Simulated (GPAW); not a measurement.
# Cost against accuracy in the optics of KTaO3, part 2 of 2

Aim: to see which settings the spectrum of KTaO3 depends on, and what each costs.

GPAW 26.7.0; DFT, PBE, plane-wave PAW (GPAW data sets), scalar-relativistic, RPA, optical limit.

So far. Step 5 (Scissors of 1.2 eV): ε∞ goes from 4.78 to 4.21, at about the same cost.

### 6. Scissors of 1.6 eV (continued)

The Im ε has structure finer than the step of the table below, so its rows give means over 1 eV, whole bins alone (the curve runs from 0 to 14.0 eV). Peaks (eV: height): base run 3.1: 2.20, 4.1: 6.46, 5.4: 6.79, 6.1: 5.35, 8.3: 3.15, 9.2: 4.60, 10.8: 4.78; scissors of 1.6 eV 4.7: 2.20, 5.7: 6.49, 7.0: 6.86, 7.7: 5.37, 9.9: 3.15, 10.8: 4.63, 12.4: 4.78.

The runs together. Table of Im ε by photon energy; means over each step:

```
photon energy (eV)  base run  scissors of 1.6 eV
                 1    0.0415              0.0155
                 2     0.153              0.0370
                 3      1.36              0.0820
                 4      3.98               0.443
                 5      3.87                1.88
                 6      4.45                4.14
                 7      1.52                4.74
                 8      2.20                3.43
                 9      3.52                1.50
                10      3.57                2.53
                11      3.24                3.98
                12      1.71                3.69
                13      1.60                2.37
```

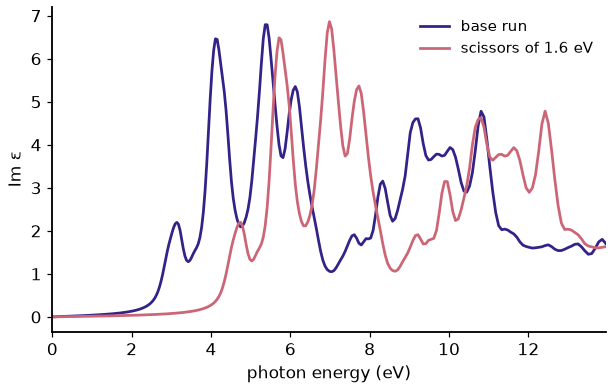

Im ε against photon energy.

ε∞ goes from 4.78 to 4.07, at about the same cost.

### 7. Scissors of 2 eV

A scissors shift moves all empty bands up rigidly, as a cheap stand-in for the quasiparticle correction.

The input, df.py:

```python
from gpaw.response.df import DielectricFunction

df = DielectricFunction('full.gpw', frequencies={'type': 'nonlinear', 'domega0': 0.03, 'omega2': 8},
                        ecut=50,
                        eta=0.15,
                        nbands=50,
                        eshift=2.0,
                        txt='df.txt')
for direction in ['x']:
    df.get_dielectric_function(xc='RPA', direction=direction, filename=f'df_{direction}.csv')
```

Started as:

```
OMP_NUM_THREADS=1 python df.py
```

Numbers of over 12 decimals in the logs are rounded to 6 here.

What it wrote:

```text
Using integrator: PointIntegrator
NonLinearFrequencyDescriptor(from 0.000 to 98.221 eV, 539 points)
Nonperiodic BCs:  [False False False]
Using integrator: PointIntegrator
NonLinearFrequencyDescriptor(from 0.000 to 98.221 eV, 539 points)
Nonperiodic BCs:  [False False False]

Calculating chi0 body with:
    Ground state adapter containing:
    Number of spins: 1
    Number of kpoints: 343
    Number of irreducible kpoints: 20
    Number of completely occupied states: 20
    Number of partially occupied states: 20

    Linear response parametrization:
    q_c: [0.0, 0.0, 0.0]
[...]
Calculating chi0 optical extensions with:
    Ground state adapter containing:
    Number of spins: 1
    Number of kpoints: 343
    Number of irreducible kpoints: 20
    Number of completely occupied states: 20
    Number of partially occupied states: 20

    Linear response parametrization:
    Number of frequency points: 539
    Planewave cutoff: 50.0
    Number of bands: 50
    Number of planewaves: 57
    Broadening (eta): 0.15
Integrating chi0 head and wings.

Symmetries of q_c:
    Direct symmetries (Uq -> q): 48
    Indirect symmetries (TUq -> q): 0
In total 48 allowed symmetries.

20 groups of equivalent kpoints. 94.169096% reduction.

Integral kind: spectral function wings
```

The job ended after 7.6 s (1 thread of Intel Xeon Platinum 8375C at 2.90GHz (Ice Lake), shared host; peak memory 0.34 GiB).

Read-outs, printed or worked out from the files:

| Item | Value |
| --- | --- |
| electronic dielectric constant ε∞, mean over x, y and z (by symmetry where fewer were run) | 3.938 |

The Im ε has structure finer than the step of the table below, so its rows give means over 1 eV, whole bins alone (the curve runs from 0 to 14.0 eV). Peaks (eV: height): base run 3.1: 2.20, 4.1: 6.46, 5.4: 6.79, 6.1: 5.35, 8.3: 3.15, 9.2: 4.60, 10.8: 4.78; scissors of 2 eV 5.1: 2.21, 6.1: 6.49, 7.4: 6.84, 8.1: 5.38, 10.3: 3.17, 11.2: 4.63, 12.8: 4.79.

The runs together. Im ε against photon energy; means over each step:

```
photon energy (eV)  base run  scissors of 2 eV
                 1    0.0415            0.0128
                 2     0.153            0.0297
                 3      1.36            0.0605
                 4      3.98             0.166
                 5      3.87              1.38
                 6      4.45              4.00
                 7      1.52              3.89
                 8      2.20              4.49
                 9      3.52              1.54
                10      3.57              2.21
                11      3.24              3.53
                12      1.71              3.57
                13      1.60              3.25
```

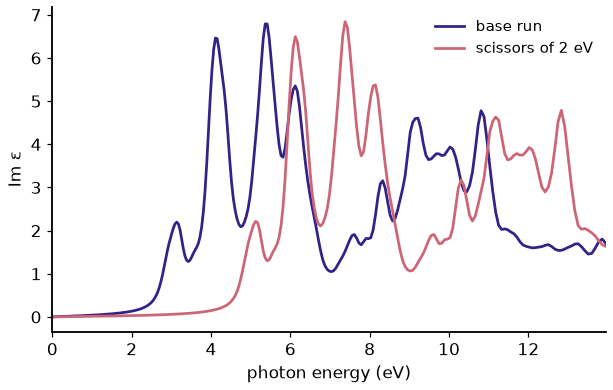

Im ε against photon energy.

ε∞ goes from 4.78 to 3.94, at about the same cost.

### 8. The ladder

Times are for 1 thread of Intel Xeon Platinum 8375C at 2.90GHz (Ice Lake), shared host. Results by setting:

```
no.                       run  electronic dielectric constant ε∞, mean over x, y and z (by symmetry where fewer were run)   time  memory (GiB)
  1  dielectric function, RPA                                                                                       4.780  7.5 s          0.34
  2        scissors of 0.4 eV                                                                                       4.566  7.6 s          0.34
  3        scissors of 0.8 eV                                                                                       4.379  7.6 s          0.34
  4        scissors of 1.2 eV                                                                                       4.215  7.6 s          0.34
  5        scissors of 1.6 eV                                                                                       4.069  7.6 s          0.34
  6          scissors of 2 eV                                                                                       3.938  7.6 s          0.34
```

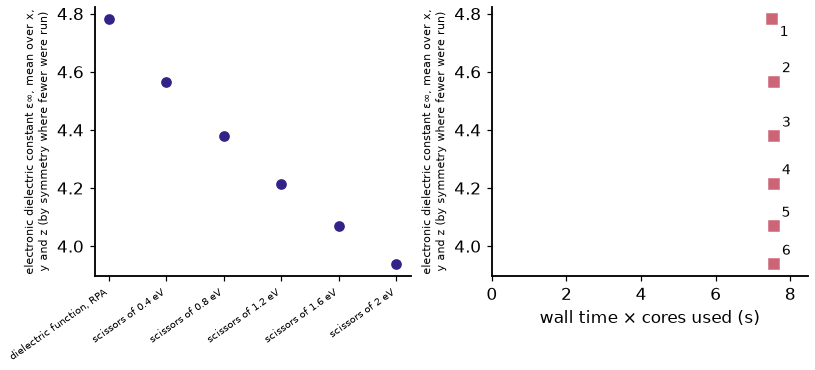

The series as plots; the last panel sets the first result against cost, with the runs numbered as in the table.

### 9. What came out

```json
{
  "electronic dielectric constant ε∞, mean over x, y and z (by symmetry where fewer were run) (RPA)": "4.78"
}
```

In words: ε∞ moves most in “scissors of 2 eV” (-18 %), “scissors of 1.6 eV” (-15 %) and “scissors of 1.2 eV” (-12 %). Local fields change the static value along x from 4.96 to 4.78 (-4 %). Across the runs of step 8 the electronic dielectric constant ε∞, mean over x, y and z (by symmetry where fewer were run) runs from 3.94 (scissors of 2 eV) to 4.78 (dielectric function, RPA). Excitons and phonon-assisted transitions are missing; PBE gaps are as a rule too small, which pulls the onset down and ε∞ up. Spin-orbit coupling is left out although heavy atoms are present. In this version of GPAW the matrix elements of the optical limit are incomplete, which can lower ε − 1 by up to a tenth where first-row anions or d states rule, and shift it by more in d metals. In the base run the sum runs over mesh points 0.23 Å⁻¹ apart with no interpolation, so peaks are partly noise of the mesh and static values carry its error.

[Machine, clock and banner lines and Python warnings are left out of the logs.]

[Logs are printed without paths, hosts, clocks, repeated set-up lines and the standing remarks that a program may print on its own settings, such as how far it seeks lower states.]

[Hosts, paths, dates, database ids (printed as entryN), source tags and the programs' standing remarks are cut or masked in the printed files.]
